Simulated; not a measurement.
**Run report: Al₂O₃, single-point calculation**

- system: Al₂O₃ (5 atoms in the cell)
- method: DFT LDA+D3(BJ), scalar-relativistic, plane waves, PAW, PAW set soft_1, no spin polarisation

The structure derives from a Materials Project entry. Figures and captions count atoms from 1; the log counts them from 0 in places.

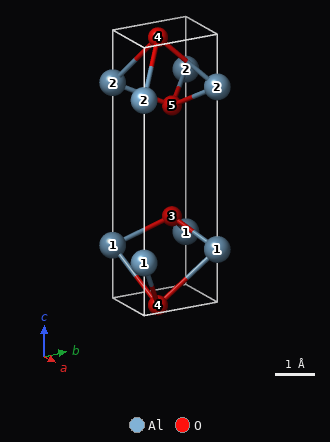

Fig. 1: The structure as given in the input (ball-and-stick view of the cell of the calculation, seen slightly off an axis; atoms are numbered from 1 in the order of the input). Near neighbours in the crystal (not all of them lie inside the picture): Al has 6 O at 1.77 to 2.15 Å; O has 3 Al at 1.77 Å; O has 6 Al at 2.15 Å.

The input
```yaml
crystal:
  lattice:
    - [2.8217274771, 0.0, 0.0]
    - [-1.4108637386, 2.4436876777, 0.0]
    - [0.0, 0.0, 7.1477]
  atoms:
    - { symbol: Al, position: [0.0, 0.0, 0.1965477898] }
    - { symbol: Al, position: [0.0, 0.0, 0.8034522102] }
    - { symbol: O, position: [0.3333333333, 0.6666666667, 0.2931655293] }
    - { symbol: O, position: [0.6666666667, 0.3333333333, 0.0] }
    - { symbol: O, position: [0.3333333333, 0.6666666667, 0.7068344707] }
basis:
  ecutwfc: 520.0
kpoints:
  mp_grid: { grid: [9, 9, 4] }
hamiltonian:
  xc: lda
  pseudopotentials: { kind: paw, paw: { folder: soft_1 } }
  dispersion: d3bj
scf:
  occupations: { method: gaussian, width: 0.05 }
output:
  forces: true
  stress: true
  eigenvalues: true
  write_density: true
  write_potential: true
  elf: true
  volumetric_format: npy
```

Run as:
```bash
dft run input.yaml --threads 1 --pin off --max-ram 2048MiB --backend cpu --events-out ev --progress --plain --runs-dir out
```

Output
```
Warning: [file] the record states the generating functional pbe (its physics header spells it `PBE`), which answers neither for hamiltonian.xc's functional nor for the lda family's — results may be inconsistent (PPs are generated against a specific XC)
Warning: [file] the record states the generating functional pbe (its physics header spells it `PBE`), which answers neither for hamiltonian.xc's functional nor for the lda family's — results may be inconsistent (PPs are generated against a specific XC)
Warning: the engine holds no damping parameters fitted to this dispersion correction and functional, so the run takes those fitted to pbe (hamiltonian.dispersion, under Limitations)
Engine: dft, aarch64-unknown-linux-gnu
Pseudopotentials: kind: paw
Pseudopotential: Al, paw, valence charge 3, recommended cutoff 420 eV (normal), [file]
Pseudopotential: O, paw, valence charge 6, recommended cutoff 420 eV (normal), [file]
Functional definition: SPW92
  exchange = slater_x
  correlation = pw_c
Crystal: 5 atoms, lattice volume = 49.286 Å³
Basis set: ecut = 520 eV, 1299 PW (Γ)
Bands: 17, of which v1, the nominal top of the filled ones, is band 12 counted from 1 (11 counted from 0)
Symmetry: 12 space group operations
Space group: P-6m2 (ITA 187), of the structure as read, at distance tolerance 3.7e-5 Å
k-points: 36 of 324 (time reversal used)
Non-local potential: Al, projectors of the file, l = 0: 2, l = 1: 2, l = 2: 1
Non-local potential: O, projectors of the file, l = 0: 2, l = 1: 2, l = 2: 1
PAW form: soft (Blöchl's): semilocal exchange-correlation on the pseudo side does not see the compensation charge
PAW frozen core: Al, regenerated for the run's functional, and the local potential with it (the file was generated under x = pbe(κ = 0.804, μ = 0.2195149727645171), c = pbe(β = 0.06672455060314922))
PAW frozen core: O, regenerated for the run's functional, and the local potential with it (the file was generated under x = pbe(κ = 0.804, μ = 0.2195149727645171), c = pbe(β = 0.06672455060314922))
PAW one-centre angular grid: Al, 110 points (default); XC on 64 Gauss nodes
PAW one-centre angular grid: O, 110 points (default); XC on 64 Gauss nodes
Initial density: superposition of atomic densities (chi_scale 0.1, normalization cell, long waves kept (reshape's long-wave potential 0.21 eV rms))
Initial wavefunctions: pseudopotential atomic-orbital guess
Functional: x = slater, c = lda
SCF iter   1: F=—  HF=-2701.674439 eV  |F-HF|=—  |Δ(HF+E_count)|=         —  Δρ=1.15e-1  dr2=6.39e0  ethr=3.10e-3  ⟨swp⟩=6.3  Hψ=3671  notcnv=0
preconditioner: auto → none  [insulator: Δε(μ)=6.105 eV  Ē_g=17.409 eV  σ=0.050 eV  W_gap=1.00  n_scr=4 (ndim 8)  ℏωp=25.9 eV  f_vac=0.000  D(μ)=0.00/eV (n_scr^D=0)  ε∞_Penn≈3.2]
SCF iter   2: F=—  HF=-2699.700429 eV  |F-HF|=—  |Δ(HF+E_count)|=    1.97e0  Δρ=3.20e-2  dr2=3.16e-1  ethr=3.10e-3  ⟨swp⟩=3.0  Hψ=1579  notcnv=0  defer=36
SCF iter   3: F=—  HF=-2699.602034 eV  |F-HF|=—  |Δ(HF+E_count)|=   9.84e-2  Δρ=1.12e-2  dr2=3.83e-2  ethr=1.32e-3  ⟨swp⟩=2.1  Hψ=799  notcnv=0  defer=36
SCF iter   4: F=—  HF=-2699.591833 eV  |F-HF|=—  |Δ(HF+E_count)|=   1.02e-2  Δρ=1.19e-3  dr2=1.04e-3  ethr=1.60e-4  ⟨swp⟩=2.8  Hψ=1041  notcnv=0  defer=36
SCF iter   5: F=—  HF=-2699.591523 eV  |F-HF|=—  |Δ(HF+E_count)|=   3.10e-4  Δρ=4.04e-4  dr2=4.20e-5  ethr=4.34e-6  ⟨swp⟩=2.1  Hψ=908  notcnv=0  defer=36
SCF iter   6: F=—  HF=-2699.591517 eV  |F-HF|=—  |Δ(HF+E_count)|=   5.82e-6  Δρ=1.15e-4  dr2=2.29e-6  ethr=1.75e-7  ⟨swp⟩=2.0  Hψ=920  notcnv=0  defer=36
SCF iter   7: F=-2699.591517 eV  HF=-2699.591517 eV  |F-HF|=2.54e-10  |Δ(HF+E_count)|=   2.55e-7  Δρ=1.27e-5  dr2=2.40e-8  ethr=4.17e-10  ⟨swp⟩=14.1  Hψ=5428  notcnv=0
SCF 1 converged in 7 iterations: F = -2699.591517 eV  dr2 = 2.40e-8
  greatest PAW one-centre occupation: 0.857 electrons in one spin orbital (limit 2), on the O atom at site 4 (counted from 0), in its partial waves of l = 0
```

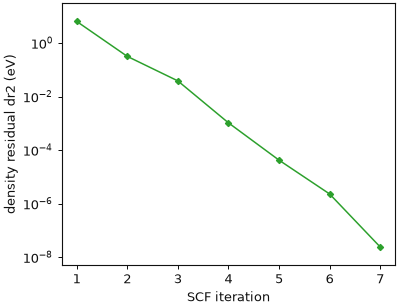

Fig. 2: Convergence of the self-consistent field: density residual dr2 against the SCF iteration. The residual falls at every step.

```
SCF converged after 7 iterations
Free energy (F): -2699.591517 eV
Harris-Foulkes:  -2699.591517 eV  (|F-HF|=2.54e-10)
Internal energy: -2699.591517 eV  (E = F + TS)
E sigma→0 (E₀):  -2699.591517 eV
Fermi energy:    7.747775 eV
--- Per-component energies (eV) ---
  E_band       = -25.321155
  E_kinetic    = 564.272495
  E_local      = -1252.159488  (includes V_loc(G=0)·N_el)
  E_nonlocal   = 184.252412
  E_hartree    = 479.168019
  E_xc         = -290.699720
  E_vxc        = -336.626508  (∫ρ·V_xc dr)
  E_paw        = -1347.825402  (= ΣΔE_a)
  E_vpaw       = -143.395073  (= ΣTr[D̂ρ^β])
  E_aug_tail   = 0.000656  (compensation charges beyond the density's cutoff)
  E_ewald      = -1035.979632
  E_disp       = -1.023055  (pairwise vdW)
  E_core_change = 0.402198  (= ΣΔE_core)
  E_smearing   = -0.000000  (= −TS)
  E_closure    = 0.000000  (closes the sum)
  Σ components = -2699.591517   (vs F -2699.591517, Δ=0.00e0)
--- Forces (eV/Å), atoms counted from 1 ---
  atom   1  Al     0.00000000    -0.00000000    -0.32276310
  atom   2  Al     0.00000000    -0.00000000     0.32276310
  atom   3  O     -0.00000000     0.00000000    -0.37381275
  atom   4  O      0.00000000    -0.00000000     0.00000000
  atom   5  O     -0.00000000     0.00000000     0.37381275
  max |Σ_I F_I| component: 2.96e-16 eV/Å
--- Stress (GPa, compression-positive) ---
       -1.553909       0.000000       0.000000
        0.000000      -1.553909       0.000000
        0.000000       0.000000      -9.254739
  P = ⅓ Tr σ = -4.1209 GPa (-41.209 kbar)
--- Band table (eV; the first three rows and the last of 36) ---
  k-point 0: bands = ["-13.6220", "-12.4814", "-11.3244", "-0.0638", "2.3501", "3.6772", "3.6772", "3.9378", "3.9378", "4.6578", "4.6578", "5.2154", "10.1656", "13.0912", "14.0053", "17.3849", "18.8742"]
  k-point 1: bands = ["-13.6044", "-12.5334", "-11.2834", "-0.2165", "2.7654", "3.6912", "3.6912", "3.9180", "3.9180", "4.6637", "4.6637", "4.8397", "10.4394", "12.9225", "13.8800", "17.6325", "18.9819"]
  k-point 2: bands = ["-13.5857", "-12.5840", "-11.2450", "-0.3463", "3.3592", "3.7079", "3.7079", "3.8957", "3.8957", "4.2718", "4.6695", "4.6695", "10.7509", "12.6786", "13.8005", "17.8343", "19.2313"]
  k-point 35: bands = ["-11.1452", "-11.1186", "-11.1058", "-0.4148", "-0.1940", "0.8856", "0.9379", "1.1678", "2.1889", "3.5687", "3.6160", "5.2919", "14.4326", "15.2214", "15.7269", "17.1937", "17.3651"]
```

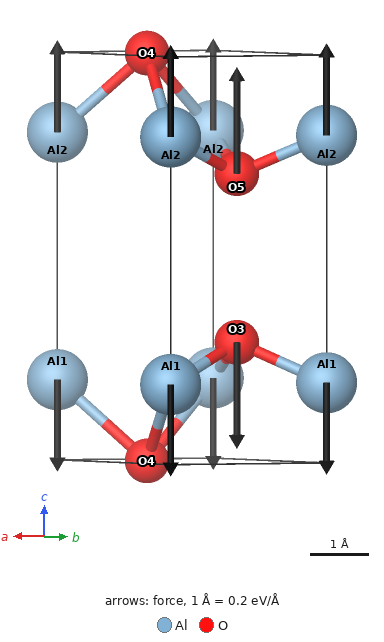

Fig. 3: Forces on the atoms as black arrows (ball-and-stick view of the cell of the calculation, seen at an oblique angle; atoms are numbered from 1 in the order of the input). The largest act on O3, O5 (0.37 eV/Å); Al1, Al2 (0.32 eV/Å). The geometry is not a stationary point of this energy.

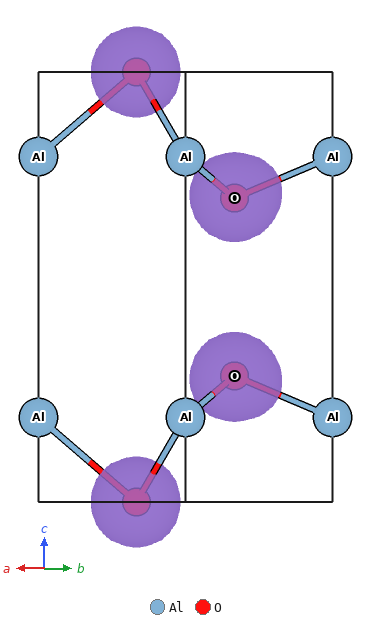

Fig. 4: Isosurface of the valence pseudo-density at 1 e/Å³ (purple), seen along [110]. Sticks mark near contacts. The outline is the cell set on symmetry axes. At this value the density breaks into separate islands; it holds about 60 % of the electrons treated as valence. It is pinched off along the Al–O (1.77 Å) contacts. On the grid the lowest density along these lines, outside the cores, is 0.63 e/Å³ (Al–O, 1.77 Å). In a PAW calculation such maps are meaningful between the atoms, not at the nuclei.

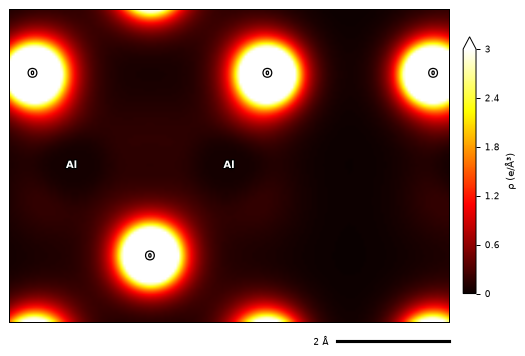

Fig. 5: Valence charge density (pseudo) on the (110) plane of the conventional cell. The section cuts through Al and O sites. Al–O (1.77 Å): ρ at the midpoint is about 0.79 e/Å³. Away from the nuclei the density in this plane falls to 0.009 e/Å³ at its lowest.

Key numbers

```tsv
quantity	value
outcome	converged
space group (tolerance 0.01 Å)	P-6m2 (187)
electrons treated	24
free energy	−2699.5915 eV
Fermi energy	7.748 eV
gap on the k-point mesh	4.84 eV
pressure	−4.12 GPa
largest force (length of the vector)	0.374 eV/Å
hardware	1 thread of Arm Neoverse N1, 98 GiB of memory available, shared host
wall time	11 s
peak memory	0.32 GiB
```

Remarks

Notes on the run: the PAW datasets were made with another functional; the dispersion correction has no parameters fitted for this combination and takes those fitted for PBE.
